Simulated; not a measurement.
## From HSE06 to G0W0: Sb2Ru (Pnnm)

How far does one-shot GW move the HSE06 gap of Sb2Ru (Pnnm)?

Main program and level: unnamed code; HSE06, then G0W0 on it, plane waves, PAW.

**Experimental background.**

- Gap 0.29 eV: transport gap from activated resistivity above 250 K, current along c; electrical resistivity, Arrhenius fit; bulk crystal (single crystal grown by self-flux) (“Huge Thermoelectric Power Factor: FeSb2 versus FeAs2 and RuSb2”, 2009, arxiv:0910.0784).

This is a report of a sequence of runs, with most program output left out.

In doubt: masses and optical values from hybrid runs of this build are listed as unsure (step 3), which bears on the screening that GW takes from such a start.

### 1. The starting structure

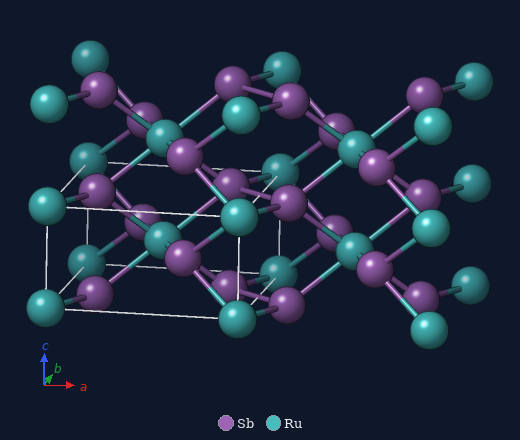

The starting structure, seen slightly off an axis (antimony purple, ruthenium teal). 2×1×2 cells are drawn. Some periodic images of atoms are drawn too.

The cell and positions come from the Crystallography Open Database and are kept as given unless a step says otherwise. Spin-orbit coupling is left out unless a step names it.

### 2. The starting point: HSE06

The screened hybrid is the usual rung above semilocal functionals: a quarter of exact exchange, cut off beyond a few ångström.

This step: DFT, HSE06, plane waves, PAW; PAW set soft_1.

File input.yaml:

```yaml
crystal:
  lattice:
    - [5.9514, 0.0, 0.0]
    - [0.0, 6.6743, 0.0]
    - [0.0, 0.0, 3.179]
  atoms:
    - { symbol: Sb, position: [0.1812, 0.359, 0.0] }
    - { symbol: Sb, position: [0.8188, 0.641, 0.0] }
    - { symbol: Sb, position: [0.6812, 0.141, 0.5] }
    - { symbol: Sb, position: [0.3188, 0.859, 0.5] }
    - { symbol: Ru, position: [0.0, 0.0, 0.0] }
    - { symbol: Ru, position: [0.5, 0.5, 0.5] }
kpoints:
  mp_grid: { grid: [4, 2, 4] }
  band_path:
    path:
      - [0.0, 0.0, 0.0]
      - [0.5, 0.0, 0.0]
      - [0.5, 0.5, 0.0]
      - [0.0, 0.5, 0.0]
      - [0.0, 0.0, 0.5]
      - [0.5, 0.0, 0.5]
      - [0.5, 0.5, 0.5]
      - [0.0, 0.5, 0.5]
      - [0.0, 0.0, 0.3]
      - [0.0, 0.25, 0.25]
    npoints: 1
hamiltonian:
  xc: hse06
  pseudopotentials: { kind: paw, paw: { folder: soft_1 } }
scf:
  occupations: { method: fixed }
  n_extra_bands: 6
output:
  eigenvalues: true
```

On the command line:

```
dft run input.yaml --threads 4 --pin off --max-ram 138240MiB --backend cuda --events-out ev --progress --plain --runs-dir out --devices 1 --max-vram 26GiB
```

The job ended after 20 s (1 × NVIDIA H100 80GB HBM3 (shared by 3 runs) with 4 threads of AMD EPYC 7R13 (Zen 3), shared host; peak memory 1.5 GiB; 39 s of CPU time).

Numbers from this step:

- gap: 0.4863 eV
- valence top at: R
- conduction bottom at: k = (0.000, 0.000, 0.250)
- least direct gap: 0.9438 eV
- exact-exchange fraction: 0.25

The gap is indirect, with the least direct gap 0.46 eV higher.

### 3. G0W0 on the 4×4×6 mesh

G0W0 replaces the xc potential by the self-energy, built once from these orbitals. Only a window of levels is corrected, while the sums run over the empty bands that the input names. This step takes hard PAW files.

This step: G0W0 on HSE06, plane waves, PAW.

File input.yaml:

```yaml
crystal:
  lattice:
    - [5.9514, 0.0, 0.0]
    - [0.0, 6.6743, 0.0]
    - [0.0, 0.0, 3.179]
  atoms:
    - { symbol: Sb, position: [0.1812, 0.359, 0.0] }
    - { symbol: Sb, position: [0.8188, 0.641, 0.0] }
    - { symbol: Sb, position: [0.6812, 0.141, 0.5] }
    - { symbol: Sb, position: [0.3188, 0.859, 0.5] }
    - { symbol: Ru, position: [0.0, 0.0, 0.0] }
    - { symbol: Ru, position: [0.5, 0.5, 0.5] }
kpoints:
  mp_grid: { grid: [4, 4, 6] }
hamiltonian:
  xc: hse06
  pseudopotentials: { kind: paw, source: dft }
scf:
  occupations: { method: fixed }
gw:
  n_empty_bands: 750
  ecut_chi: 190.0
  qp_bands: [v2, c2]
  qp_kpoints: band_edges
  screening: { model: contour_deformation }
```

It took 9.8 min on 1 × NVIDIA H100 80GB HBM3 (shared by 3 runs) with 4 threads; peak memory 8.3 GiB.

Numbers from this step:

* bands summed: 808
* RPA ε∞ on this mesh (eigenvalues): 13.49, 16.44, 18.64
* plane waves in the screening matrix: 769
* q-points in the mesh: 96
* G0W0 gap on the mesh: 0.9070 eV
* k of the valence top: -0.5, -0.5, -0.5
* k of the conduction bottom: 0, 0, 0.3333
* starting gap on the mesh: 0.6312 eV
* Z at the valence top: 0.7982
* Z at the conduction bottom: 0.7474
* least direct G0W0 gap on the computed points: 1.356 eV

The gap on the mesh goes from 0.63 eV to 0.91 eV, a correction of +0.28 eV. Between the two edge states, bare exchange in place of the xc potential would open the gap by 4.44 eV, and correlation takes back 4.17 eV. The start differs from the 0.49 eV found before because this mesh misses an edge (the files differ too).

Limits: finite bands, cutoff and mesh; no spin polarisation; d states lean on the start; no spin-orbit coupling; coarse k mesh. v1 is the top filled band, c1 the lowest empty one. The levels before and after the correction (eV, zero at the valence-band top of each column):

```csv
,conduction bottom,valence top
HSE06,0.63,0.00
G0W0,0.91,0.00
```

```csv
,level,occupation,energy (eV)
HSE06,(0 0 0.333) v2,2,-1.233
HSE06,(0 0 0.333) v1,2,-1.050
HSE06,(0 0 0.333) c1,0,0.631
HSE06,(0 0 0.333) c2,0,1.167
HSE06,(-0.5 -0.5 -0.5) v2-v1,2,0.000
HSE06,(-0.5 -0.5 -0.5) c1-c2,0,1.338
G0W0,(0 0 0.333) v2,2,-1.233
G0W0,(0 0 0.333) v1,2,-0.449
G0W0,(0 0 0.333) c1,0,0.907
G0W0,(0 0 0.333) c2,0,1.285
G0W0,(-0.5 -0.5 -0.5) v2-v1,2,0.000
G0W0,(-0.5 -0.5 -0.5) c1-c2,0,1.567
```

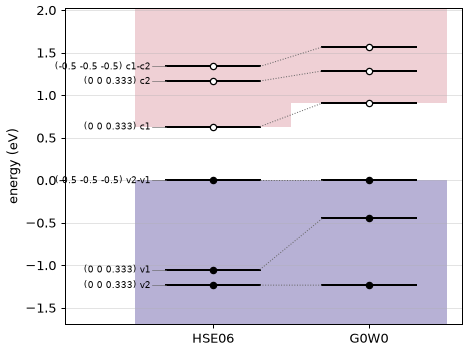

Levels before and after the correction. Shaded: valence and conduction bands. Filled marks are occupied levels, open marks empty ones.

Mean over the mesh in bins of 0.25 1/Å. Table of static inverse dielectric function, diagonal by length of q+G:

```csv
length of q+G (Å⁻¹),"static inverse dielectric function, diagonal"
0.31,0.0889
0.76,0.189
1.01,0.260
1.51,0.408
1.75,0.478
2.25,0.602
2.75,0.700
3.00,0.742
3.50,0.813
3.75,0.843
4.25,0.889
4.50,0.906
5.00,0.931
5.50,0.949
5.75,0.956
6.25,0.968
6.50,0.973
6.97,0.980
```

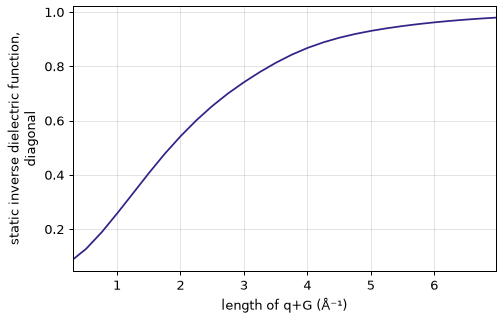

Static inverse dielectric function, diagonal, plotted against length of q+G.

How the two edges are built up, in eV (the quasiparticle level is the starting level plus Σx plus Σc less Vxc):

```csv
run,edge,start,Σx,Σc,Vxc,Z,QP
G0W0,valence top,15.94,-16.36,0.64,-15.57,0.80,15.78
G0W0,conduction bottom,16.57,-17.86,-3.52,-21.51,0.75,16.69
```

For a hybrid start, Vxc holds its share of exact exchange.

### 4. Outcome

| Quantity | Value |
| --- | --- |
| HSE06 gap | 0.49 eV, indirect |
| G0W0 gap on the mesh | 0.91 eV, from k = (-0.500, -0.500, -0.500) to k = (0.000, 0.000, 0.333) |
| GW settings | 4×4×6 mesh, 750 empty bands, screening to 190 eV, hard PAW files |
| known limits | not at the basis limit; no spin polarisation; d states lean on the start; no spin-orbit coupling; coarse k mesh |

**Reading.** The starting gap on the GW mesh lies 0.14 eV above that of the first step, which used other files or more points, so the gap over the zone is lower by roughly that much. G0W0 changes the gap by +0.28 eV, from 0.63 eV to 0.91 eV on the mesh: the valence edge shifts by −0.15 eV and the conduction edge by +0.12 eV on the run's own scale. Z is 0.80 and 0.75 at the edges, as usual for well-defined quasiparticles. The GW step took 9.8 min, about 30 times the 20 s of the HSE06 step. Bands and cutoff are finite, so the gap is not at the basis limit. The miss can reach some tenths of an eV and take either sign; the mesh is an error of its own. Against experiment, by G0W0@HSE06: the gap of 0.91 eV lies +0.62 eV from the measured 0.29 eV (transport, 2009). The calculation has static nuclei and no excitons; a measured gap holds zero-point and thermal motion, which mostly lowers it. The 4×4×6 mesh is coarse for this cell (its supercell is 19 Å along the shortest edge). The RPA ε∞ on it, from the HSE06 start, is 13.49, 16.44 and 18.64; such meshes misread the long-range screening, most where the gap is narrow. The runs have no spin polarisation. For a closed low-spin shell that is the natural state; where a d or f shell is open it is a constraint, and the gap is then not the crystal's own. With d states at the gap, one-shot GW leans hard on its start. The many-body steps are scalar-relativistic: spin-orbit coupling is not in them.

[Paths, hosts, dates, memory and timing lines, banners, echoed tables and standing remarks are left out of the program output.]

[Logs are printed without paths, hosts, clocks, repeated set-up lines and the standing remarks that a program may print on its own settings, such as how far it seeks lower states.]

[Runs of the session that timed out or met a known fault of the program may be left out.]

[Cells called generated may have been cut or substituted from an entry of the Crystallography Open Database or the Materials Project.]

[Hosts, paths, dates, database ids (printed as entryN), source tags and the programs' standing remarks are cut or masked in the printed files.]
